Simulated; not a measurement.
## Ga₂₄As₂₃Se: single-point calculation (part 1 of 2)

The run: single-point calculation of Ga₂₄As₂₃Se (defect cell, 48 atoms in the cell). Method and program: DFT PBE, scalar-relativistic, plane waves, PAW, spin-polarised.

The structure derives from a Materials Project entry.

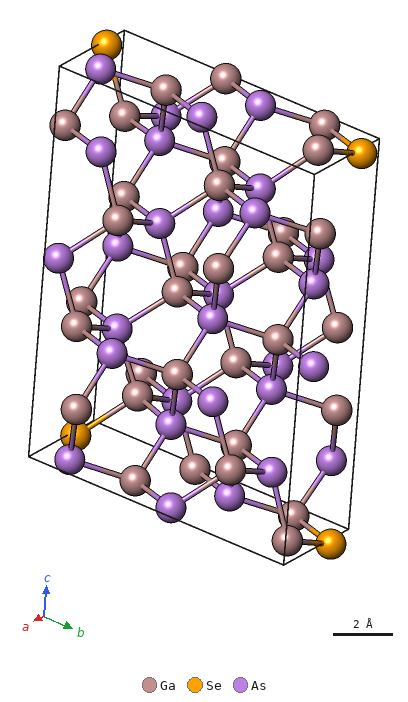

**Figure 1.** The structure (ball-and-stick view of the cell of the calculation, seen slightly off an axis). An atom can appear more than once, as a periodic image. Near neighbours in the periodic cell (some may lie outside the picture): Ga has 3 As at 2.43 to 2.44 Å and 1 Se at 2.55 to 2.57 Å; Ga has 4 As at 2.44 to 2.47 Å; Se has 4 Ga at 2.55 to 2.57 Å; As has 4 Ga at 2.43 to 2.47 Å.

**The input**
```yaml
crystal:
  lattice:
    - [5.990386, -3.458551, 6.586109]
    - [-5.990386, 3.458551, 6.586109]
    - [-5.990386, -10.375652, -6.586108]
  atoms:
    - { symbol: Ga, position: [0.1584334502, 0.8254316903, 0.0001555478], spin: 0.2 }
    - { symbol: Ga, position: [0.6655772957, 0.3328695331, 9.08092e-05] }
    - { symbol: Ga, position: [0.8321263847, 0.9998466909, 0.8330178427] }
    - { symbol: Ga, position: [0.3326316507, 0.4985949095, 0.8321479749] }
    - { symbol: Ga, position: [0.5006806369, 0.1666622296, 0.6661347527] }
    - { symbol: Ga, position: [0.9986483517, 0.6638255053, 0.6655249124] }
    - { symbol: Ga, position: [0.1674982922, 0.3326739298, 0.5000742186] }
    - { symbol: Ga, position: [0.6674495715, 0.8327131373, 0.5000077586] }
    - { symbol: Ga, position: [0.8345523958, 0.5005748757, 0.3338867387] }
    - { symbol: Ga, position: [0.3331252748, 0.9982786635, 0.3344971762] }
    - { symbol: Ga, position: [0.5005678831, 0.6665609585, 0.1680550238] }
    - { symbol: Ga, position: [0.9991688264, 0.1670653483, 0.1671481004] }
    - { symbol: Ga, position: [0.0837485397, 0.4190488009, 0.0001291776] }
    - { symbol: Ga, position: [0.5916856715, 0.9107019224, 0.0001102984], spin: 0.2 }
    - { symbol: Ga, position: [0.7499559699, 0.5837594479, 0.8337150209] }
    - { symbol: Ga, position: [0.2442171561, 0.0849498265, 0.8260156687], spin: 0.2 }
    - { symbol: Ga, position: [0.4176484097, 0.7505954877, 0.6656789969] }
    - { symbol: Ga, position: [0.9167265714, 0.2488192366, 0.6663102643] }
    - { symbol: Ga, position: [0.08333405, 0.9171808241, 0.5007464774] }
    - { symbol: Ga, position: [0.5826464192, 0.4166343476, 0.4995277663] }
    - { symbol: Ga, position: [0.7520301568, 0.0849270007, 0.3344805426] }
    - { symbol: Ga, position: [0.2504879445, 0.5823286954, 0.3336654766] }
    - { symbol: Ga, position: [0.4185883846, 0.2585003661, 0.17407691], spin: 0.2 }
    - { symbol: Ga, position: [0.9162708555, 0.7501612487, 0.1665139489] }
    - { symbol: Se, position: [0.3534517141, 0.0204908258, -6.20733e-05], spin: 0.2 }
    - { symbol: As, position: [0.8530146346, 0.5208654896, 0.0001637923] }
    - { symbol: As, position: [0.0189512435, 0.1881669672, 0.8343129311] }
    - { symbol: As, position: [0.5190304608, 0.685623771, 0.8317169595] }
    - { symbol: As, position: [0.6877747102, 0.3543626361, 0.6667101708] }
    - { symbol: As, position: [0.1864786343, 0.8509543298, 0.6661408068] }
    - { symbol: As, position: [0.3537681661, 0.5196697152, 0.4998789266] }
    - { symbol: As, position: [0.8539988082, 0.0198310952, 0.5002074551] }
    - { symbol: As, position: [0.021231159, 0.6877044221, 0.3334672179] }
    - { symbol: As, position: [0.5204941612, 0.1848809776, 0.3341752826] }
    - { symbol: As, position: [0.6873135389, 0.8539714361, 0.1684596306] }
    - { symbol: As, position: [0.1850908584, 0.3536342002, 0.1658111355] }
    - { symbol: As, position: [0.2735040839, 0.6035184635, 0.0001332237] }
    - { symbol: As, position: [0.7700889025, 0.1030985149, 6.17795e-05] }
    - { symbol: As, position: [0.9353681035, 0.7707330676, 0.8321472191] }
    - { symbol: As, position: [0.4366971698, 0.2698822387, 0.8327556001] }
    - { symbol: As, position: [0.6042950421, 0.9375046761, 0.6662111889] }
    - { symbol: As, position: [0.1034790438, 0.4349491928, 0.6662416424] }
    - { symbol: As, position: [0.2699288526, 0.1035261634, 0.5008579631] }
    - { symbol: As, position: [0.7690448668, 0.6027747503, 0.4992015954] }
    - { symbol: As, position: [0.9381255429, 0.2713434911, 0.333935511] }
    - { symbol: As, position: [0.4372436512, 0.76871479, 0.3338578233] }
    - { symbol: As, position: [0.6039445938, 0.4371708456, 0.1673603763] }
    - { symbol: As, position: [0.1032077245, 0.9387264323, 0.1680364996] }
magnetization:
  spin_polarized: true
basis:
  ecutwfc: 420
  fft_grid_basis: typed
kpoints:
  mp_grid: { grid: [2, 2, 2] }
hamiltonian:
  xc: pbe
  pseudopotentials: { kind: paw }
scf:
  occupations: { method: gaussian, width: 0.05 }
output:
  forces: true
  stress: false
  eigenvalues: true
  bader: true
  write_density: true
  volumetric_format: npy
  populations: true
```

Launch command:
```bash
dft run input.yaml --threads 8 --pin off --max-ram 16384MiB --backend cpu --events-out ev --progress --plain --runs-dir out
```

**Log**
```
Engine: dft, aarch64-unknown-linux-gnu
Pseudopotentials: kind: paw
Pseudopotential: Ga, paw, valence charge 13, recommended cutoff 420 eV (normal), Ga.paw
Pseudopotential: Se, paw, valence charge 16, recommended cutoff 420 eV (normal), Se.paw
Pseudopotential: As, paw, valence charge 15, recommended cutoff 420 eV (normal), As.paw
Functional definition: PBE
  parameter kappa = 0.804
  parameter beta = 0.06672455060314922
  exchange = pbe_x(kappa = kappa, mu = beta*pi^2/3)
  correlation = pbe_c(beta = beta)
Crystal: 48 atoms, lattice volume = 1091.611 Å³
Basis set: ecut = 420 eV, 21217 PW (Γ), exchange–correlation on 128×128×192 points (8 copies of the dense FFT grid, shifted against one another)
Bands: 405, of which v1, the nominal top of the filled ones, is band 337 counted from 1 (336 counted from 0)
Symmetry: 1 space group operations
Space group: P1 (ITA 1), of the structure as read, at distance tolerance 1.0e-4 Å
Magnetic group: BNS 1.1 (UNI 1), of the structure as read, at distance tolerance 1.0e-4 Å
k-points: 8
Non-local potential: Ga, projectors of the file, l = 0: 2, l = 1: 2, l = 2: 3, l = 3: 1
Non-local potential: Se, projectors of the file, l = 0: 2, l = 1: 2, l = 2: 3, l = 3: 1
Non-local potential: As, projectors of the file, l = 0: 2, l = 1: 2, l = 2: 3, l = 3: 1
PAW form: soft (Blöchl's): semilocal exchange-correlation on the pseudo side does not see the compensation charge
PAW one-centre angular grid: Ga, 590 points (default); XC on 64 Gauss nodes
PAW one-centre angular grid: Se, 590 points (default); XC on 64 Gauss nodes
PAW one-centre angular grid: As, 590 points (default); XC on 64 Gauss nodes
Initial density: superposition of atomic densities (chi_scale 0.1, normalization cell, long waves kept (reshape's long-wave potential 0.33 eV rms))
Starting moments: Σ|m| = 1 μB on 5 of 48 sites
Initial wavefunctions: pseudopotential atomic-orbital guess
Functional: x = pbe(κ = 0.804, μ = 0.2195149727645171), c = pbe(β = 0.06672455060314922)
SCF iter   1: F=—  HF=-207975.858149 eV  |F-HF|=—  |Δ(HF+E_count)|=         —  Δρ=2.08e-2 (↑2.08e-2 ↓2.04e-2)  dr2=3.60e1  dr2_m=3.76e-1  M=0.025 μB ∫|m|=0.075 μB  β_m=0.30  ethr=3.10e-3  ⟨swp⟩=6.0  Hψ=24556  notcnv=0  defer=4
preconditioner: auto → Kerker (q_TF=auto, 2.517 Å⁻¹)  [metal: Δε(μ)=0.033 eV  Ē_g=14.108 eV  σ=0.050 eV  W_gap=0.36  n_scr=300 (ndim 8)  ℏωp=23.4 eV  f_vac=0.015  D(μ)=10.66/eV (n_scr^D=36)]
spin=Collinear: Kerker preconditioning applied to the charge; magnetization (m = ρ↑ − ρ↓) channel mixes plain (no charge-response kernel on spin).
SCF iter   2: F=—  HF=-207972.930938 eV  |F-HF|=—  |Δ(HF+E_count)|=    2.93e0  Δρ=1.60e-2 (↑1.60e-2 ↓1.58e-2)  dr2=2.32e1  dr2_m=1.87e-1  M=0.019 μB ∫|m|=0.057 μB  β_m=0.30  ethr=3.10e-3  ⟨swp⟩=1.3  Hψ=7464  notcnv=0  defer=614
SCF iter   3: F=—  HF=-207968.906992 eV  |F-HF|=—  |Δ(HF+E_count)|=    4.02e0  Δρ=5.48e-3 (↑5.48e-3 ↓5.22e-3)  dr2=3.51e0  dr2_m=9.31e-2  M=0.014 μB ∫|m|=0.044 μB  β_m=0.30  ethr=3.10e-3  ⟨swp⟩=3.8  Hψ=9231  notcnv=0  defer=663
SCF iter   4: F=—  HF=-207968.411966 eV  |F-HF|=—  |Δ(HF+E_count)|=   4.95e-1  Δρ=4.76e-3 (↑4.76e-3 ↓3.94e-3)  dr2=1.75e0  dr2_m=4.62e-2  M=0.009 μB ∫|m|=0.033 μB  β_m=0.30  ethr=5.22e-4  ⟨swp⟩=2.3  Hψ=12527  notcnv=0  defer=956
SCF iter   5: F=—  HF=-207968.360587 eV  |F-HF|=—  |Δ(HF+E_count)|=   5.14e-2  Δρ=2.97e-3 (↑2.97e-3 ↓2.51e-3)  dr2=5.56e-1  dr2_m=2.29e-2  M=0.005 μB ∫|m|=0.025 μB  β_m=0.30  ethr=2.60e-4  ⟨swp⟩=3.2  Hψ=11185  notcnv=0  defer=956
SCF iter   6: F=—  HF=-207968.227460 eV  |F-HF|=—  |Δ(HF+E_count)|=   1.33e-1  Δρ=2.16e-3 (↑1.75e-3 ↓2.16e-3)  dr2=1.99e-1  dr2_m=1.14e-2  M=0.003 μB ∫|m|=0.019 μB  β_m=0.30  ethr=8.27e-5  ⟨swp⟩=2.9  Hψ=11365  notcnv=0  defer=958
SCF iter   7: F=—  HF=-207968.237847 eV  |F-HF|=—  |Δ(HF+E_count)|=   1.04e-2  Δρ=1.16e-3 (↑9.09e-4 ↓1.16e-3)  dr2=5.49e-2  dr2_m=5.64e-3  M=0.002 μB ∫|m|=0.014 μB  β_m=0.30  ethr=2.96e-5  ⟨swp⟩=2.4  Hψ=11268  notcnv=0  defer=970
Mixer restart at iter 7: flushing history
spin-set hold released at iteration 7 (site moments contracting): the magnetisation degrees of freedom join the quasi-Newton model from the next iteration; the mixer history was flushed
SCF iter   8: F=—  HF=-207968.221736 eV  |F-HF|=—  |Δ(HF+E_count)|=   1.61e-2  Δρ=8.06e-4 (↑7.08e-4 ↓8.06e-4)  dr2=4.72e-2  dr2_m=2.81e-3  M=0.002 μB ∫|m|=0.011 μB  β_m=0.47  ethr=8.16e-6  ⟨swp⟩=2.0  Hψ=10678  notcnv=0  defer=970
preconditioner: auto → Resta (q_TF=auto, 2.517 Å⁻¹)  ε∞=3.6  [insulator: Δε(μ)=0.118 eV  Ē_g=14.457 eV  σ=0.050 eV  W_gap=0.90  n_scr=300 (ndim 8)  ℏωp=23.4 eV  f_vac=0.080  D(μ)=2.63/eV (n_scr^D=2)  ε∞_Penn≈3.6]
spin=Collinear: Resta preconditioning applied to the charge; magnetization (m = ρ↑ − ρ↓) channel mixes plain (no charge-response kernel on spin).
SCF iter   9: F=—  HF=-207968.216254 eV  |F-HF|=—  |Δ(HF+E_count)|=   5.48e-3  Δρ=3.23e-4 (↑3.19e-4 ↓3.23e-4)  dr2=5.06e-3  dr2_m=2.74e-4  M=0.001 μB ∫|m|=0.005 μB  β_m=0.55  ethr=7.02e-6  ⟨swp⟩=2.0  Hψ=10910  notcnv=0  defer=970
SCF iter  10: F=—  HF=-207968.218003 eV  |F-HF|=—  |Δ(HF+E_count)|=   1.75e-3  Δρ=1.51e-4 (↑1.51e-4 ↓1.45e-4)  dr2=1.67e-3  dr2_m=1.63e-5  M=0.000 μB ∫|m|=0.002 μB  β_m=0.74  ethr=7.51e-7  ⟨swp⟩=2.0  Hψ=6882  notcnv=0  defer=970
SCF iter  11: F=—  HF=-207968.219260 eV  |F-HF|=—  |Δ(HF+E_count)|=   1.26e-3  Δρ=5.39e-5 (↑5.39e-5 ↓4.72e-5)  dr2=1.78e-4  dr2_m=2.29e-6  M=-0.000 μB ∫|m|=0.000 μB  β_m=0.76  ethr=2.48e-7  ⟨swp⟩=2.0  Hψ=8990  notcnv=0  defer=970
SCF iter  12: F=—  HF=-207968.219404 eV  |F-HF|=—  |Δ(HF+E_count)|=   1.44e-4  Δρ=2.68e-5 (↑2.18e-5 ↓2.68e-5)  dr2=2.28e-5  dr2_m=6.22e-7  M=-0.000 μB ∫|m|=0.000 μB  β_m=0.73  ethr=2.64e-8  ⟨swp⟩=2.0  Hψ=10910  notcnv=0  defer=970
SCF iter  13: F=—  HF=-207968.219784 eV  |F-HF|=—  |Δ(HF+E_count)|=   3.80e-4  Δρ=8.04e-6 (↑8.04e-6 ↓7.69e-6)  dr2=2.82e-6  dr2_m=3.47e-9  M=-0.000 μB ∫|m|=0.000 μB  β_m=0.71  ethr=3.39e-9  ⟨swp⟩=2.0  Hψ=11766  notcnv=0  defer=970
SCF iter  14: F=—  HF=-207968.219787 eV  |F-HF|=—  |Δ(HF+E_count)|=   3.27e-6  Δρ=3.17e-6 (↑3.17e-6 ↓3.17e-6)  dr2=5.66e-7  dr2_m=1.64e-9  M=-0.000 μB ∫|m|=0.000 μB  β_m=0.73  ethr=4.19e-10  ⟨swp⟩=2.0  Hψ=10830  notcnv=0  defer=970
SCF iter  15: F=—  HF=-207968.219788 eV  |F-HF|=—  |Δ(HF+E_count)|=   1.00e-6  Δρ=1.42e-6 (↑1.42e-6 ↓1.41e-6)  dr2=1.05e-7  dr2_m=2.12e-10  M=-0.000 μB ∫|m|=0.000 μB  β_m=0.82  ethr=8.42e-11  ⟨swp⟩=2.0  Hψ=10865  notcnv=0  defer=970
SCF iter  16: F=-207968.219788 eV  HF=-207968.219788 eV  |F-HF|=1.75e-9  |Δ(HF+E_count)|=   2.07e-7  Δρ=4.11e-7 (↑4.09e-7 ↓4.11e-7)  dr2=1.30e-8  dr2_m=6.95e-13  M=-0.000 μB ∫|m|=0.000 μB  ethr=1.49e-11  ⟨swp⟩=10.8  Hψ=32368  notcnv=0
SCF 1 converged in 16 iterations: F = -207968.219788 eV  dr2 = 1.30e-8
  greatest PAW one-centre occupation: 1.000 electrons in one spin orbital (limit 2), on the Se atom at site 24 (counted from 0), in its partial waves of l = 2
```

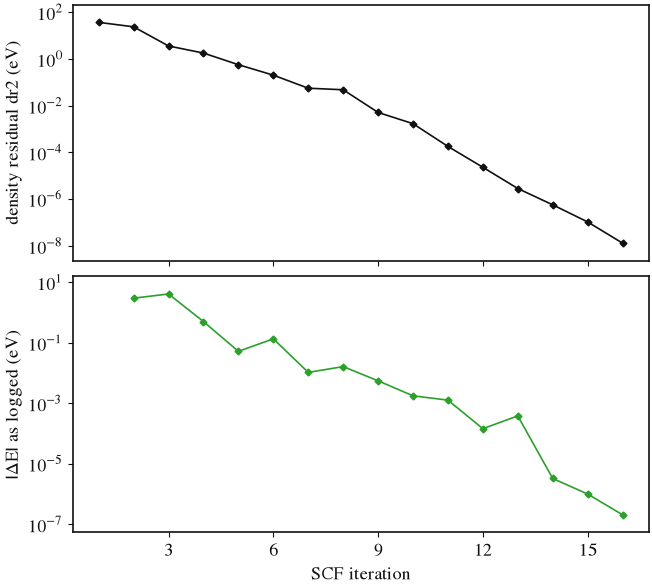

**Figure 2.** Convergence of the self-consistent field: density residual dr2 and size of the energy change against the SCF iteration. The residual falls at every step.

```
WARN: the starting moments were not kept: the SCF closed with an absolute magnetisation of 3.2e-6 μB, where they sum to 1 μB in size (5 sites). That is at most 0.1 of that sum. Measured as dr2_m measures the in/out step, that magnetisation stands 9.0e-14 eV from none, at or under the dr2_threshold of 1.0e-7 eV: it is no larger than a step whose dr2_m would equal this threshold. The system may hold no moment; this SCF shows only that its start led to no more than that. To try another start: raise the starting moments (crystal.atoms[].spin, magnetization.per_species, magnetization.initial_magnetization, or on a non-collinear deck that types none of these the spinor_matrix: blocks that start its atoms; where the total moment is fixed, keep their sum and leave initial_magnetization as it is; typed ones take the place of any that the run laid by itself, positive ones on a crystal's lanthanoids without a Hubbard term where scf.initial_density.shell_occupations: [] is typed) or, if the notice of its spin-set hold's release reads "site moments contracting" or "site moments show no strong build", lengthen the hold (scf.mixing.spin_hold: { on: { confirm: 4 } }). Each may lead to a state that holds a moment. A second SCF, from the converged charge density, with the starting moments and any scf.initial_density.shell_occupations laid on it anew, would have followed, and was not run: the deck does not ask for one (magnetization.retry_lost_moments is false, the default). To let it run, set magnetization.retry_lost_moments: true and run the deck again, where that key's refused combinations let it; where memory then withholds it, that run's warning says so.
SCF converged after 16 iterations
Magnetization: -0.0000 μB (336.5000 up, 336.5000 down)
Absolute magnetization: 0.0000 μB (∫|ρ↑−ρ↓|, with the PAW one-centre terms)
Spin contamination: 0.0000 ħ² per cell (⟨S²⟩ above its minimum at these occupations)
Per-site moments (μB) at R_I (Å): [(-4.265083527066173e-8, 1.004279716370679), (-2.052879885349312e-8, 1.010998448621611), (-1.7952517163981294e-8, 1.0072935333092377), (-1.7878443471751637e-8, 1.007037598512447), (-4.562731547083159e-9, 1.0089566939291723), (-1.5417191505791824e-8, 1.0104668372659682), (-2.98243822814658e-9, 1.0075193888525595), (-2.9281900794346435e-9, 1.0074338173216633), (-3.852683621219403e-9, 1.0091383498759185), (-1.4895571246798761e-8, 1.0104504911427161), (-1.808630064649422e-8, 1.0066580243309557), (-1.7417761689685805e-8, 1.0072793217685765), (-2.2601210396571743e-8, 1.0102397522152884), (-5.07780444707518e-8, 1.0024400446044979), (-1.0567868839719352e-8, 1.0092545133343487), (-4.730956176597583e-8, 1.0027614594298957), (-1.6253639296625322e-8, 1.0106544147295358), (-7.389324177098426e-9, 1.0076555592406924), (-5.631904766700445e-9, 1.0073482118829962), (-5.902953389497442e-9, 1.0071977642510797), (-1.634728385003946e-8, 1.010243886354253), (-6.638897903364281e-9, 1.0076508479308333), (-4.6409369901602294e-8, 1.0025414950085973), (-1.07644966600776e-8, 1.0088978679437008), (2.0473339745497427e-9, 1.0520393044907004), (6.881073810708275e-9, 1.0088978679437008), (4.9929150273019105e-8, 1.0027676648051933), (4.885328390797055e-8, 1.002593933883839), (1.9631275183535235e-8, 1.011623254195837), (4.764200523911139e-8, 1.0027614594298957), (6.043439549071085e-9, 1.0071977642510797), (5.796064393586524e-9, 1.0073482118829962), (1.937663124426821e-8, 1.0115745365723756), (4.8669388706142604e-8, 1.0025414950085973), (4.8236910579049796e-8, 1.0024400446044979), (4.817213788651905e-8, 1.0029190944276734), (3.622253777398242e-8, 1.0043583309731332), (4.373797067427559e-8, 1.0083005096248725), (4.190061850247899e-8, 1.0045445942331774), (4.526884359186127e-8, 1.007812748603526), (1.5022997297894121e-9, 1.0074134985900296), (5.371555814111012e-9, 1.007037598512447), (7.3821484500925265e-9, 1.0075193888525595), (7.015092383438621e-9, 1.0074338173216633), (1.4605924814983855e-9, 1.0072793217685765), (4.815076982226241e-9, 1.0066580243309557), (4.5926918470033424e-8, 1.0079513902032373), (4.161527965552711e-8, 1.004279716370679)]
Free energy (F): -207968.219788 eV
Harris-Foulkes:  -207968.219788 eV  (|F-HF|=1.75e-9)
Internal energy: -207968.216592 eV  (E = F + TS)
E sigma→0 (E₀):  -207968.218190 eV
Entropy (-TS):   -0.003196 eV (-0.067 meV/atom)
Fermi energy:    9.380596 eV
--- Per-component energies (eV) ---
  E_band       = -7665.456169
  E_kinetic    = 5280.930039
  E_local      = -94992.565417  (includes V_loc(G=0)·N_el)
  E_nonlocal   = -5825.849688
  E_hartree    = 47753.556159
  E_xc         = -3588.908095
  E_vxc        = -3319.217767  (∫ρ·V_xc dr)
  E_paw        = -91854.819566  (= ΣΔE_a)
  E_vpaw       = -4315.859736  (= ΣTr[D̂ρ^β])
  E_aug_tail   = -0.003457  (compensation charges beyond the density's cutoff)
  E_ewald      = -64740.556566
  E_smearing   = -0.003196  (= −TS)
  E_closure    = 0.000000  (closes the sum)
  Σ components = -207968.219788   (vs F -207968.219788, Δ=0.00e0)
--- Forces (eV/Å), atoms counted from 1 ---
  atom   1  Ga    -0.00285357     0.00704212     0.03157232
  atom   2  Ga     0.00773780    -0.00284618     0.01044489
  atom   3  Ga    -0.00607354     0.00489985    -0.00180402
  atom   4  Ga    -0.00643373     0.00054429    -0.00107504
  atom   5  Ga    -0.00104702    -0.00413196     0.00521152
  atom   6  Ga    -0.00276873    -0.00540441    -0.01071949
  atom   7  Ga    -0.00752913    -0.00251889    -0.00024927
  atom   8  Ga    -0.00391499     0.00538784    -0.00105544
  atom   9  Ga     0.00162435    -0.00463267     0.00515773
  atom  10  Ga     0.00279829    -0.00029142    -0.01185351
  atom  11  Ga    -0.00005639     0.00506291    -0.00400650
  atom  12  Ga    -0.00154654     0.00238355    -0.00299172
  atom  13  Ga    -0.00995755     0.00190966    -0.01906960
  atom  14  Ga     0.00669167     0.00075005     0.00075746
  atom  15  Ga     0.00753093    -0.00221597    -0.01332120
  atom  16  Ga    -0.00275978     0.00737555    -0.00173754
  atom  17  Ga    -0.00080692     0.00516384    -0.01195156
  atom  18  Ga    -0.01378888     0.00264328    -0.00749237
  atom  19  Ga     0.01260106     0.00805475    -0.00603952
  atom  20  Ga     0.00094503    -0.00935004    -0.00288247
  atom  21  Ga    -0.00614539     0.00053508    -0.00776981
  atom  22  Ga    -0.01452261     0.00947577    -0.00774684
  atom  23  Ga    -0.01355710     0.00422569     0.00105495
  atom  24  Ga     0.00361517    -0.00893666    -0.01060934
  atom  25  Se     0.00221774    -0.00699851    -0.02110410
  atom  26  As     0.02415395    -0.00790870    -0.03453235
  atom  27  As    -0.00790818    -0.02033850    -0.00879878
  atom  28  As     0.00445179     0.02070881    -0.01225412
  atom  29  As    -0.00365186     0.00240667     0.00565938
  atom  30  As     0.02319412    -0.00943077    -0.01611460
  atom  31  As    -0.01910525    -0.01394689    -0.00459111
  atom  32  As     0.00300431     0.01614672    -0.00690380
  atom  33  As    -0.00440425     0.00067852     0.00553011
  atom  34  As     0.02173348    -0.01485746    -0.01394020
  atom  35  As    -0.01425764    -0.01521519    -0.00879106
  atom  36  As     0.00855123     0.02636414    -0.01083531
  atom  37  As    -0.00899461     0.01081940     0.01426179
  atom  38  As    -0.02098228     0.00957520     0.03111349
  atom  39  As     0.02325527    -0.00009066     0.01389633
  atom  40  As     0.00753121    -0.01296617     0.02310943
  atom  41  As     0.00099620     0.00279212     0.00949423
  atom  42  As    -0.00974380     0.01350873     0.01905375
  atom  43  As     0.01341858     0.00464280     0.01193403
  atom  44  As     0.00695714    -0.01571220     0.01149672
  atom  45  As    -0.00518751     0.00122550     0.00871488
  atom  46  As    -0.02033980    -0.00081107     0.01879170
  atom  47  As     0.01758694    -0.00007454     0.02040605
  atom  48  As     0.00774022    -0.01564362     0.01258516
  max |Σ_I F_I| component: 5.26e-6 eV/Å
```

Cost: the run behind this (48 atoms in its input) took 4.2 min (wall time) on 8 threads of Arm Neoverse V2, with a peak memory of 12 GiB. The host was shared with other jobs. The program was a development build.
